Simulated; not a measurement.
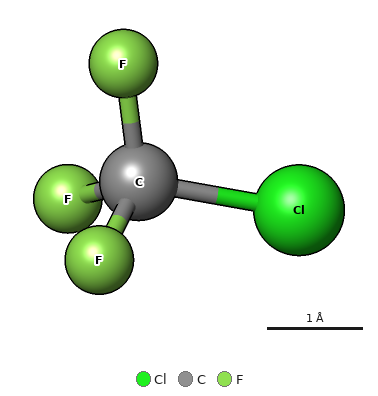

The input geometry (ball-and-stick view, seen at a tilt). Bond lengths as drawn: C–Cl 1.76 Å and C–F 1.32 Å.

**Run report: CClF₃, single-point calculation**

- system: CClF₃
- method: RKS wB97X-V/def2-TZVPP

The geometry comes from this level: PBE0-D4/def2-TZVP.

### Input file
```yaml
crystal:
  periodic: [false, false, false]
  atoms:
    - {symbol: Cl, position_ang: [0.145794, -0.009421, 0.887151]}
    - {symbol: C, position_ang: [0.415783, -0.054255, 2.621102]}
    - {symbol: F, position_ang: [1.359718, -0.931798, 2.914129]}
    - {symbol: F, position_ang: [-0.694942, -0.401434, 3.247769]}
    - {symbol: F, position_ang: [0.793453, 1.135451, 3.055753]}
basis:
  gaussian: {orbitals: def2-TZVPP}
hamiltonian: {xc: {name: wB97X-V}}
```

Hardware: 4 CPU threads, shared host.

Command:
```bash
dft run in.yaml --threads 4 --pin off --events-out ev --progress --plain --max-ram 66560MiB --backend cpu
```

### The program's output
```
Functional definition: wB97X-V
  name "wB97X-V"
  cite "Mardirossian & Head-Gordon, Phys. Chem. Chem. Phys. 16, 9904 (2014) doi:10.1039/C3CP54374A"
  cite "Becke, J. Chem. Phys. 107, 8554 (1997) doi:10.1063/1.475007"
  cite "Vydrov & Van Voorhis, J. Chem. Phys. 133, 244103 (2010) doi:10.1063/1.3521275"
  parameter omega = 0.3/bohr
  parameter cx = 0.167
  parameter cx1 = 0.603
  parameter cx2 = 1.194
  parameter css0 = 0.556
  parameter css1 = -0.257
  parameter cos0 = 1.219
  parameter cos1 = -1.850
  parameter b = 6.0
  parameter c = 0.01
  exchange = spin_sum(e_x_unif_sr(omega)*poly(b97_u_x, 1 - cx, cx1, cx2)) + cx*exact_x_sr(omega) + exact_x_lr(omega)
  correlation = spin_sum(e_c_pw_same_spin*poly(b97_u_same, css0, css1))
      + integral(e_c_pw_opposite_spin*poly(b97_u_opposite, cos0, cos1)) + vv10(b, c)
958 factors; their error is unknown
160 factors; integrals over basis functions are off by at most 2.7e-5 eV
mean field evaluation 1: about -21706.3802 eV, gradient 4.8e1 eV
mean field evaluation 2: about -21705.9570 eV, gradient 5.5e1 eV
mean field evaluation 4: about -21709.8641 eV, gradient 7.2e-1 eV
mean field evaluation 8: about -21709.9038 eV, gradient 3.2e-1 eV
mean field evaluation 16: about -21709.9039 eV, gradient 4.5e-5 eV
mean field -21709.90391161 eV, -797.8242532503 hartree, gradient 4.5e-5 eV, S^2 0.000000; 0 other end points of the search recorded, 0 dependent functions left out
reference -21709.90391055 eV, -797.8242532113 hartree; 25, 25 occupied and 141, 141 virtual orbitals, 958 factors
Total energy: -21709.90391055 eV, -797.8242532113 hartree
```

### Key numbers

```csv
quantity,value
outcome,converged
total energy,−21709.9039 eV
SCF solution under orbital rotations,stable
wall time,2.6 s (CPU time 9 s)
peak memory,0.84 GiB
```

Hardware: 4 threads of AMD EPYC 7R13. The machine was shared, and the program was a development build.
